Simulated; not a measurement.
# Match the bands to the compounds

CdS and CdSe in one structure type (P6₃mc), both from a PBEsol calculation by the program. They differ in one element alone, S and Se, which stand in one column of the periodic table. Each panel has its zero at its own valence-band top.

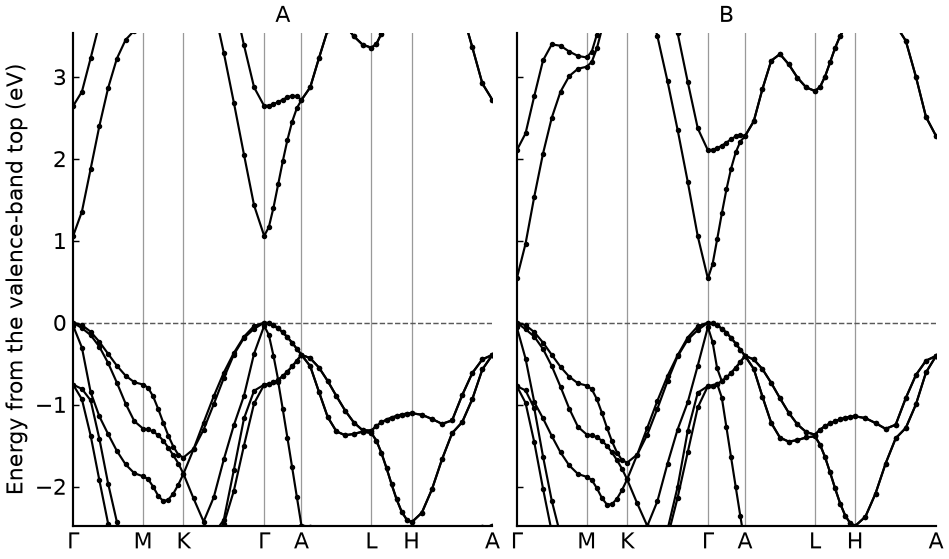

**Which panel shows which compound? The gap falls down the column in these runs.**

A is CdS and B is CdSe.

| compound | a (Å) | gap on the path (eV) | kind | valence top | conduction bottom |
| --- | --- | --- | --- | --- | --- |
| CdS | 4.15 | 1.06 | direct | Γ | Γ |
| CdSe | 4.30 | 0.54 | direct | Γ | Γ |

Both gaps are direct on this path. Spin–orbit coupling is left out, which matters most for the heaviest of them.

Measured cost of the runs behind these results (PBEsol, 4 atoms, cutoff 420 eV), on shared hosts:

| run | formula | k-mesh | dense mesh | hardware | wall time |
| --- | --- | --- | --- | --- | --- |
| relaxation of atoms | CdS | 9×9×4 | – | 4 threads of Intel Xeon Platinum 8259CL at 2.50GHz (Skylake/Cascade Lake) | 13 s |
| SCF, dense-mesh levels and bands, from a saved state | CdS | 9×9×4 | 18×18×10 | 4 threads of Intel Xeon Platinum 8259CL at 2.50GHz (Skylake/Cascade Lake) | 15 s |
| relaxation of atoms | CdSe | 9×9×6 | – | 4 threads of Arm Neoverse V1 | 26 s |
| SCF, dense-mesh levels and bands, from a saved state | CdSe | 9×9×6 | 12×12×6 | 4 threads of Arm Neoverse V1 | 17 s |
